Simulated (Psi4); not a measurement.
**A workflow on C2H5Cl (chloroethane)**

We compute a geometry optimisation (SVWN-RPA/3-21G), then vibrational wavenumbers (SVWN-RPA/3-21G) of C2H5Cl (chloroethane). 

The calculation is run with Psi4 1.11.

**What was measured.**

NIST CCCBDB quotes, for the gas: dipole moment 2.05 D.

How close the calculation comes is told below.

## (1) The system as given

The species is C2H5Cl (8 atoms), meant as a singlet with charge 0. SMILES: `CCCl`. The shape is that of a PBE0-D4/def2-TZVP optimisation. The run starts from this shape.

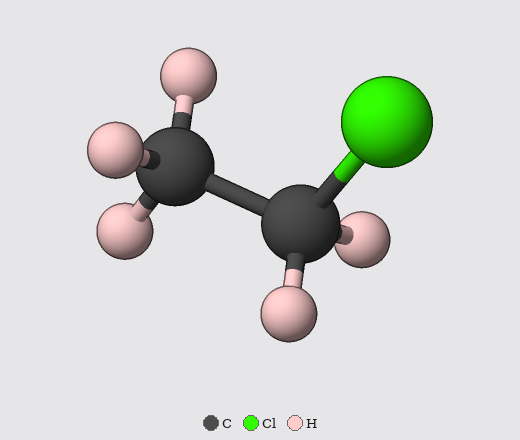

The structure, seen from a chosen angle (carbon dark grey, chlorine green, hydrogen pink).

## (2) A geometry optimisation at SVWN-RPA/3-21G (density fitting) (run 1)

calc.dat

```
memory 1600 MB

molecule system {
  0 1
  C
  C 1 R2
  Cl 2 R3 1 A3
  H 1 R4 2 A4 3 D4
  H 1 R5 4 A5 2 D5
  H 1 R6 5 A6 4 D6
  H 2 R7 1 A7 6 D7
  H 2 R8 7 A8 1 D8

  R2 = 1.506923
  R3 = 1.787781
  A3 = 111.44782
  R4 = 1.093885
  A4 = 109.57172
  D4 = 179.99665
  R5 = 1.090996
  A5 = 108.39042
  D5 = 121.29063
  R6 = 1.090988
  A6 = 108.36718
  D6 = -117.43273
  R7 = 1.089445
  A7 = 111.91922
  D7 = -179.16195
  R8 = 1.089452
  A8 = 108.6952
  D8 = 124.12263
  units angstrom
}

set {
  basis 3-21G
  geom_maxiter 60
}

result, w = opt('svwn', return_wfn=True)
print_variables()
```

Started as:

```console
$ psi4 -i calc.dat -o calc.out -n 1
```

calc.out:

```text
Psi4 1.11 release

gradient() will perform analytic gradient computation.

   => Loading Basis Set <=

    Name: 3-21G
    Role: ORBITAL
    Keyword: BASIS

         ---------------------------------------------------------
                                   SCF
                              RKS Reference
                        1 Threads,   1525 MiB Core
         ---------------------------------------------------------

  ==> Geometry <==

    Molecular point group: c1
    Full point group: C1

    Geometry (in Angstrom), charge = 0, multiplicity = 1:

       Center              X                  Y                   Z               Mass
    ------------   -----------------  -----------------  -----------------  -----------------
         C            0.000000140504     0.893364611745    -1.505077426413    12.000000000000
         C            0.000000140504     0.893364611745     0.001845573587    12.000000000000
         CL           0.000000140504    -0.770614269296     0.655554367631    34.968852682000
[... 4 lines of this table left out ...]
         H            0.885255973707     1.381040941862     0.408539029555     1.007825032230

  Running in c1 symmetry.

  Rotational constants: A =      1.06286  B =      0.18407  C =      0.16670 [cm^-1]
  Rotational constants: A =  31863.76796  B =   5518.38180  C =   4997.45458 [MHz]
  Nuclear repulsion =  103.174910987041400

  Charge       = 0
  Multiplicity = 1
  Electrons    = 34
  Nalpha       = 17
  Nbeta        = 17

  ==> Algorithm <==

  SCF Algorithm Type is DF.
  DIIS enabled.
  MOM disabled.
  Fractional occupation disabled.
  Guess Type is SAD.
  Energy threshold   = 1.00e-08
  Density threshold  = 1.00e-08
  Integral threshold = 1.00e-12

  ==> Primary Basis <==

  Basis Set: 3-21G
    Blend: 3-21G
    Number of shells: 27
    Number of basis functions: 41
    Number of Cartesian functions: 41
    Spherical Harmonics?: false
    Max angular momentum: 1

  ==> DFT Potential <==

   => LibXC <=

    Version 7.1.2

   => Composite Functional: SVWN <=

    Slater exchange
    Vosko, Wilk & Nusair (VWN5_RPA)

    Deriv               =              1
    GGA                 =          FALSE
    Meta                =          FALSE

    Exchange Hybrid     =          FALSE
    MP2 Hybrid          =          FALSE

   => Exchange Functionals <=

    1.0000         XC_LDA_X

   => Correlation Functionals <=

    1.0000   XC_LDA_C_VWN_RPA

   => LibXC Density Thresholds  <==

    XC_LDA_C_VWN_RPA:  1.00E-15
    XC_LDA_X:  1.00E-15

   => Molecular Quadrature <=

    Radial Scheme          =       TREUTLER
    Pruning Scheme         =           NONE
    Nuclear Scheme         =       TREUTLER

    Blocking Scheme        =         OCTREE
    BS radius alpha        =              1
    Pruning alpha          =              1
    Radial Points          =             75
    Spherical Points       =            302
    Total Points           =         170433
    Total Blocks           =           1329
    Max Points             =            256
    Max Functions          =             40
    Weights Tolerance      =       1.00E-15

   => Loading Basis Set <=

    Name: (3-21G AUX)
    Role: JKFIT
    Keyword: DF_BASIS_SCF

  ==> Integral Setup <==

  DFHelper Memory: AOs need 0.007 GiB; user supplied 1.075 GiB.
  SCF_SUBTYPE=INCORE selected. In-core MEM_DF algorithm will be used.
  Using in-core AOs.

  ==> MemDFJK: Density-Fitted J/K Matrices <==

    J tasked:                   Yes
    K tasked:                    No
    wK tasked:                   No
    Memory [MiB]:              1100
    Algorithm:                 Core
    Schwarz Cutoff:           1E-12
    Mask sparsity (%):       1.3087
    Fitting Condition:        1E-10

   => Auxiliary Basis Set <=

  Basis Set: (3-21G AUX)
    Blend: DEF2-UNIVERSAL-JKFIT
    Number of shells: 118
    Number of basis functions: 433
    Number of Cartesian functions: 433
    Spherical Harmonics?: false
    Max angular momentum: 4

  Cached 100.0% of DFT collocation blocks in 0.043 [GiB].

  Minimum eigenvalue in the overlap matrix is 1.7887491643E-02.
  Reciprocal condition number of the overlap matrix is 4.0631289502E-03.
    Using symmetric orthogonalization.

  ==> Pre-Iterations <==

  SCF Guess: Superposition of Atomic Densities via on-the-fly atomic UHF (no occupation information).

   -------------------------
    Irrep   Nso     Nmo
   -------------------------
     A         41      41
   -------------------------
    Total      41      41
   -------------------------

  ==> Iterations <==

                           Total Energy        Delta E     RMS |[F,P]|

   @DF-RKS iter SAD:  -534.91223293439259   -5.34912e+02   0.00000e+00
   @DF-RKS iter   1:  -534.96662908595295   -5.43962e-02   1.67788e-02 ADIIS/DIIS
   @DF-RKS iter   2:  -534.75808976871235    2.08539e-01   2.14042e-02 ADIIS/DIIS
   @DF-RKS iter   3:  -535.19887599750882   -4.40786e-01   2.08399e-03 ADIIS/DIIS
   @DF-RKS iter   4:  -535.20206155355743   -3.18556e-03   1.03764e-03 ADIIS/DIIS
   @DF-RKS iter   5:  -535.20302258019626   -9.61027e-04   1.99800e-04 ADIIS/DIIS
   @DF-RKS iter   6:  -535.20305368651202   -3.11063e-05   4.46694e-05 DIIS
   @DF-RKS iter   7:  -535.20305558937378   -1.90286e-06   4.14931e-06 DIIS
   @DF-RKS iter   8:  -535.20305560890188   -1.95281e-08   7.17711e-07 DIIS
   @DF-RKS iter   9:  -535.20305560959343   -6.91557e-10   6.14308e-08 DIIS
   @DF-RKS iter  10:  -535.20305560959901   -5.57066e-12   9.39697e-09 DIIS
  Energy and wave function converged.

  ==> Post-Iterations <==

   Electrons on quadrature grid:
      Ntotal   =   33.9999540114 ; deviation = -4.599e-05

[... 26 lines left out ...]
  @DF-RKS Final Energy:  -535.20305560959901
[... 5 lines left out ...]
    Two-Electron Energy =                 343.6075518723755522
[... 2 lines left out ...]
    VV10 Nonlocal Energy =                  0.0000000000000000
[... 16 lines left out ...]
 Dipole Y            :         -4.9975592            5.8277699            0.8302107
[... 122 lines left out ...]
	                                 ==> Convergence Check <==
[... 8 lines left out ...]
	  Convergence Criteria     1.00e-06 *    3.00e-04 *             o    1.20e-03 *             o~
[... 155 lines left out ...]
   @DF-RKS iter   0:  -535.17581070142955   -5.35176e+02   3.56468e-03
[... 2 lines left out ...]
   @DF-RKS iter   3:  -535.20572440365311   -6.34907e-04   9.74595e-05 DIIS
[... 2 lines left out ...]
   @DF-RKS iter   6:  -535.20573514907835   -9.47296e-09   8.55356e-07 DIIS
[... 2 lines left out ...]
   @DF-RKS iter   9:  -535.20573514971545   -7.95808e-13   1.05049e-09 DIIS
[... 13 lines left out ...]
  @DF-RKS Final Energy:  -535.20573514971545
[... 5 lines left out ...]
    Two-Electron Energy =                 341.9189109466965988
[... 2 lines left out ...]
    VV10 Nonlocal Energy =                  0.0000000000000000
[... 16 lines left out ...]
 Dipole Y            :         -5.1492908            6.0385764            0.8892856
[... 91 lines left out ...]
	                                 ==> Convergence Check <==
[... 8 lines left out ...]
	  Convergence Criteria     1.00e-06 *    3.00e-04 *             o    1.20e-03 *             o
[... 113 lines left out ...]
   @DF-RKS iter   0:  -535.19890070094493   -5.35199e+02   1.24711e-03
[... 2 lines left out ...]
   @DF-RKS iter   3:  -535.20615176768320   -2.86466e-04   5.59836e-05 DIIS
[... 2 lines left out ...]
   @DF-RKS iter   6:  -535.20615501026407   -3.88536e-09   7.35019e-07 DIIS
[... 2 lines left out ...]
  Energy and wave function converged.
[... 16 lines left out ...]
    Nuclear Repulsion Energy =            101.1454266051656958
[... 2 lines left out ...]
    DFT Exchange-Correlation Energy =     -39.2356054071034990
[... 2 lines left out ...]
    Total Energy =                       -535.2061550107449648
[... 16 lines left out ...]
 Dipole Z            :          4.5443843           -4.9767228           -0.4323385
[... 92 lines left out ...]
	Measures of convergence in internal coordinates in au.
[... 98 lines left out ...]
    Weights Tolerance      =       1.00E-15
[... 22 lines left out ...]
   @DF-RKS iter   1:  -535.20619456228007    1.02026e-03   1.19789e-04 ADIIS/DIIS
[... 2 lines left out ...]
   @DF-RKS iter   4:  -535.20621162876694   -5.14578e-07   7.09850e-06 DIIS
[... 2 lines left out ...]
   @DF-RKS iter   7:  -535.20621167260060   -6.73026e-11   3.04557e-08 DIIS
[... 8 lines left out ...]
    Final Occupation by Irrep:
[... 10 lines left out ...]
    One-Electron Energy =                -938.5765859640358713
[... 2 lines left out ...]
    Empirical Dispersion Energy =           0.0000000000000000
[... 16 lines left out ...]
 Dipole X            :          0.0000011           -0.0000014           -0.0000003
[... 44 lines left out ...]
    Weights Tolerance      =       1.00E-15
[... 54 lines left out ...]
	   Step    Total Energy     Delta E     Max Force     RMS Force      Max Disp      RMS Disp
[... 113 lines left out ...]
                           Total Energy        Delta E     RMS |[F,P]|
[... 3 lines left out ...]
   @DF-RKS iter   2:  -535.20621154227968    1.15949e-06   4.25875e-05 DIIS
[... 2 lines left out ...]
   @DF-RKS iter   5:  -535.20621332521750   -1.36879e-09   1.62501e-07 DIIS
[... 2 lines left out ...]
  Energy and wave function converged.
[... 36 lines left out ...]
    Nuclear Repulsion Energy =            101.0234497635977107
[... 2 lines left out ...]
    DFT Exchange-Correlation Energy =     -39.2368263531077588
[... 2 lines left out ...]
    Total Energy =                       -535.2062133252420608
[... 16 lines left out ...]
 Dipole Z            :          4.5160603           -4.9532571           -0.4371968
[... 24 lines left out ...]

  Nuclear repulsion =  101.023449763597711

   => Molecular Quadrature <=

    Radial Scheme          =       TREUTLER
    Pruning Scheme         =           NONE
    Nuclear Scheme         =       TREUTLER

    Blocking Scheme        =         OCTREE
    BS radius alpha        =              1
    Pruning alpha          =              1
    Radial Points          =             75
    Spherical Points       =            302
    Total Points           =         170550
    Total Blocks           =           1324
    Max Points             =            256
    Max Functions          =             40
    Weights Tolerance      =       1.00E-15

  -Total Gradient:
     Atom            X                  Y                   Z
    ------   -----------------  -----------------  -----------------
       1        0.000000008220     0.000044922628    -0.000120227340
       2        0.000000007757    -0.000097523179     0.000137945675
       3        0.000000006946     0.000087616999    -0.000042148523
[... 4 lines of this table left out ...]
       8       -0.000013434959     0.000001567434    -0.000008331582

	total time  =          0 seconds =       0.00 minutes

    			-----------------------------------------

    			 OPTKING 3.0: for geometry optimizations

    			        with contributions from

    			-----------------------------------------

	                            ===> Fragment 1 <==

	 Z (Atomic Numbers)          Masses                          Geom
	       6.000000            12.000000         -0.00000000  1.80958616 -2.79079141
	       6.000000            12.000000         -0.00000000  1.80958616  0.04407561
	      17.000000            34.968853         -0.00000000 -1.55257836  1.19665617
[... 4 lines of this table left out ...]
	       1.000000             1.007825          1.70817620  2.65869187  0.86791736

	 - Coordinate -           - BOHR/RAD -       - ANG/DEG -
	 R(1,2)           =         2.834867           1.500147
	 R(1,4)           =         2.090713           1.106358
	 R(1,5)           =         2.083625           1.102607
[... 24 lines of this table left out ...]
	 D(6,1,2,8)       =         0.981310          56.224903

	        --- Internal Coordinate Step in ANG or DEG, aJ/ANG or AJ/DEG ---
	-------------------------------------------------------------------------------
	           Coordinate      Previous         Force          Change          New
	           ----------      --------        ------          ------        ------
	               R(1,2)       1.50015       -0.00066       -0.00016       1.49999
	               R(1,4)       1.10636        0.00027        0.00005       1.10641
	               R(1,5)       1.10261        0.00006        0.00001       1.10262
[... 24 lines of this table left out ...]
	           D(6,1,2,8)      56.22490       -0.00000       -0.01684      56.20806
	-------------------------------------------------------------------------------

	                                 ==> Convergence Check <==

	Measures of convergence in internal coordinates in au.

	Criteria marked as inactive (o), active & met (*), and active & unmet ( ).

	----------------------------------------------------------------------------------------------
	   Step    Total Energy     Delta E     Max Force     RMS Force      Max Disp      RMS Disp
	----------------------------------------------------------------------------------------------
	  Convergence Criteria     1.00e-06 *    3.00e-04 *             o    1.20e-03 *             o
	----------------------------------------------------------------------------------------------
	     5    -535.20621333   -1.65e-06      9.72e-05 *    2.60e-05 o    5.99e-04 *    1.84e-04 o  ~
	----------------------------------------------------------------------------------------------

Next Geometry in Ang
	Fragment 1 (Ang)

	    C   0.0000000186   0.9575683946  -1.4767732124
	    C   0.0000000297   0.9577043299   0.0232149484
	   Cl  -0.0000002448  -0.8217152441   0.6334152254
[... 4 lines of this table left out ...]
	    H   0.9039735528   1.4068793115   0.4592655954

    Final optimized geometry and variables:
    Molecular point group: c1
    Full point group: C1

    Geometry (in Angstrom), charge = 0, multiplicity = 1:

    C
    C             1          R2
    CL            2          R3      1          A3
    H             1          R4      2          A4      3          D4
    H             1          R5      4          A5      2          D5
    H             1          R6      5          A6      4          D6
    H             2          R7      1          A7      6          D7
    H             2          R8      7          A8      1          D8

    A3        =  108.9221807395
    A4        =  109.7211183355
    A5        =  108.5499156721
    A6        =  108.5273710823
    A7        =  113.3584919349
    A8        =  110.5868429139
    D4        = -179.9999716018
    D5        =  121.1079380349
    D6        = -117.7984767770
    D7        = -176.6375031934
    D8        =  128.5765184575
    R2        =    1.5001470234
    R3        =    1.8808205910
    R4        =    1.1063577002
    R5        =    1.1026070332
    R6        =    1.1026069978
    R7        =    1.0995637445
    R8        =    1.0995637322

  Variable Map:
  ----------------------------------------------------------------------------
  "CURRENT ENERGY"              =>    -535.206213325242
  "CURRENT REFERENCE ENERGY"    =>    -535.206213325242
  "DD SOLVATION ENERGY"         =>       0.000000000000
  "DFT FUNCTIONAL TOTAL ENERGY" =>    -535.206213325242
  "DFT TOTAL ENERGY"            =>    -535.206213325242
  "DFT VV10 ENERGY"             =>       0.000000000000
  "DFT XC ENERGY"               =>     -39.236826353108
  "GRID ELECTRONS ALPHA"        =>      16.999971698561
  "GRID ELECTRONS BETA"         =>      16.999971698561
  "GRID ELECTRONS TOTAL"        =>      33.999943397122
  "NUCLEAR REPULSION ENERGY"    =>     101.023449763598
  "ONE-ELECTRON ENERGY"         =>    -938.511945330052
  "OPTIMIZATION ITERATIONS"     =>       5.000000000000
  "PCM POLARIZATION ENERGY"     =>       0.000000000000
  "PE ENERGY"                   =>       0.000000000000
  "SCF ITERATION ENERGY"        =>    -535.206213325242
  "SCF ITERATIONS"              =>       7.000000000000
  "SCF TOTAL ENERGY"            =>    -535.206213325242
  "TWO-ELECTRON ENERGY"         =>     341.519108594320
  "XC GRID RADIAL POINTS"       =>      75.000000000000
  "XC GRID SPHERICAL POINTS"    =>     302.000000000000
  "XC GRID TOTAL POINTS"        =>  170550.000000000000

  Array Variable Map:
  ----------------------------------------------------------------------------
  "CURRENT DIPOLE"              =>       0.000000042933 ... -0.437196817198 1 by 3
  "CURRENT GRADIENT"            =>       0.000000008220 ... -0.000008331582 8 by 3
  "DFT TOTAL GRADIENT"          =>       0.000000008220 ... -0.000008331582 8 by 3
  "SCF DIPOLE"                  =>       0.000000042933 ... -0.437196817198 1 by 3
  "SCF TOTAL ENERGIES"          =>    -535.206030375453 ... -535.206213325242 1 by 8
  "SCF TOTAL GRADIENT"          =>       0.000000008220 ... -0.000008331582 8 by 3

    Psi4 run time: 0:00:09.81

[set-up sections that repeat, and orbital energies of the middle runs, are left out above]
```

On the terminal:

```text
Optimizer: Optimization complete!
```

Run time: 11 s. Hardware: 1 thread of INTEL XEON PLATINUM 8581C at 2.10GHz (Emerald Rapids), shared host; peak memory 0.3 GiB.

The path in brief:

| step | energy from the first frame kept (eV) | largest force (eV/Å) |
| --- | --- | --- |
| 0 | 0.0000 | 1.6710 |
| 1 | -0.0729 | 0.7625 |
| 2 | -0.0843 | 0.2542 |
| 3 | -0.0859 | 0.0446 |
| 4 | -0.0859 | 0.0087 |

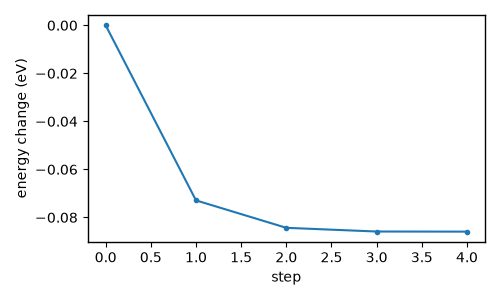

Energy along the run.

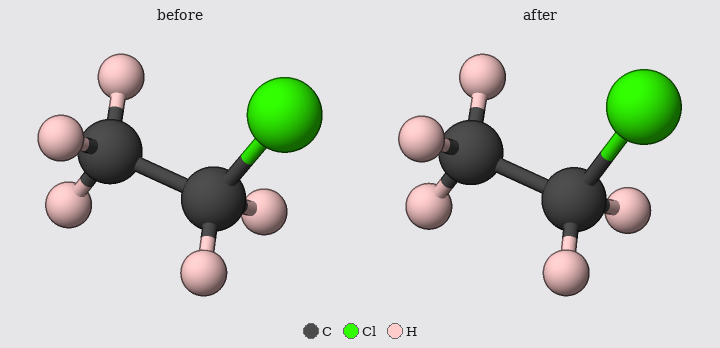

Before and after, at one scale.

After the run. Bond lengths: C1–C2 1.500 Å, C2–Cl3 1.881 Å, C1–H4 1.106 Å, C1–H5 1.103 Å, C1–H6 1.103 Å, C2–H7 1.100 Å, C2–H8 1.100 Å. Some angles: C1–C2–Cl3 108.9°, C1–C2–H7 113.4°, C1–C2–H8 113.4°, Cl3–C2–H7 105.0°, Cl3–C2–H8 105.0°, C2–C1–H4 109.7°, C2–C1–H5 110.7°, C2–C1–H6 110.7°, H7–C2–H8 110.6°, H4–C1–H5 108.5°.

## (3) The harmonic vibrations at SVWN-RPA/3-21G (run 2)

input.in

```
memory 1.6 GB

molecule system {
  0 1
  C
  C 1 1.500147
  Cl 2 1.880821 1 108.92219
  H 1 1.106357 2 109.72114 3 -179.99994
  H 1 1.102607 4 108.54998 2 121.10798
  H 1 1.102608 5 108.5273 4 -117.79846
  H 2 1.099564 1 113.35844 5 -56.22493
  H 2 1.099563 7 110.58689 1 128.57647
  symmetry c1
}

set basis 3-21G
set t 298.15
set rotational_symmetry_number 1
set scf_type pk

frequencies("svwn")
```

Started as:

```console
$ psi4 input.in input.out -n 1
```

input.out, cut to the lines that bear on the results:

```text
[...]
  Running in c1 symmetry.
[...]
  Nuclear repulsion =  101.023439793514029
[...]
  Multiplicity = 1
[...]
  Nalpha       = 17
  Nbeta        = 17
[...]
    Number of basis functions: 41
[...]
   @RKS iter   1:  -534.97740640453310   -1.58886e-01   1.64572e-02 DIIS/ADIIS
[...]
  -Total Gradient:
     Atom            X                  Y                   Z
    ------   -----------------  -----------------  -----------------
       1       -0.000000533860     0.000045952498    -0.000119836252
       2        0.000000464427    -0.000103940856     0.000136347281
       3        0.000000025114     0.000088278200    -0.000041975313
       4        0.000000058468    -0.000022630910     0.000014040447
       5        0.000002200079    -0.000009132916     0.000010445721
       6       -0.000001706056    -0.000009354028     0.000010172966
       7        0.000006047163     0.000004578059    -0.000004723282
       8       -0.000006555278     0.000004282446    -0.000004949755
[...]
   @RKS iter  11:  -535.20603117551332   -1.13687e-13   9.19503e-10 DIIS
[...]
  @RKS Final Energy:  -535.20603117551332
   => Energetics <=
    Nuclear Repulsion Energy =            101.0234397935140294
    One-Electron Energy =                -938.5118436833159876
    Two-Electron Energy =                 341.5191815857718325
    DFT Exchange-Correlation Energy =     -39.2368088714831842
    Empirical Dispersion Energy =           0.0000000000000000
    VV10 Nonlocal Energy =                  0.0000000000000000
    Total Energy =                       -535.2060311755133171
[...]
  ==> Harmonic Vibrational Analysis <==
[...]
  Freq [cm^-1]                 267.6195            326.1440            625.5342
[...]
  IR activ [km/mol]             0.0180              4.8308             26.7435
[...]
  Freq [cm^-1]                 791.5212            991.3637           1039.6970
[...]
  IR activ [km/mol]             9.7217             32.4985              0.9922
[...]
  Freq [cm^-1]                1093.2886           1261.8462           1273.0624
[...]
  IR activ [km/mol]             2.4746              1.8126             27.6563
[...]
  Freq [cm^-1]                1405.0526           1474.9985           1481.7619
[...]
  IR activ [km/mol]            24.4864              6.9095             15.2389
[...]
  Freq [cm^-1]                1499.8372           2990.8428           3052.0245
[...]
  Freq [cm^-1]                3073.4712           3088.0905           3129.1649
[...]
```

Standard output:

```text
Warning: used thermodynamics relations inappropriate for low-frequency modes: ['267.6195' '326.1440']
```

Run time: 22 s. Hardware: 1 thread of INTEL XEON PLATINUM 8581C at 2.10GHz (Emerald Rapids), shared host; peak memory 0.26 GiB.

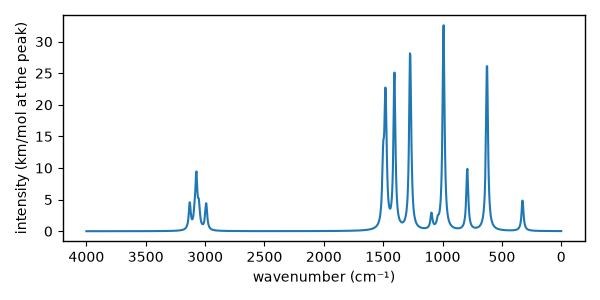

Harmonic infrared spectrum, unscaled, lines broadened by 10 cm⁻¹.

(Continued in part 2 of 2.)
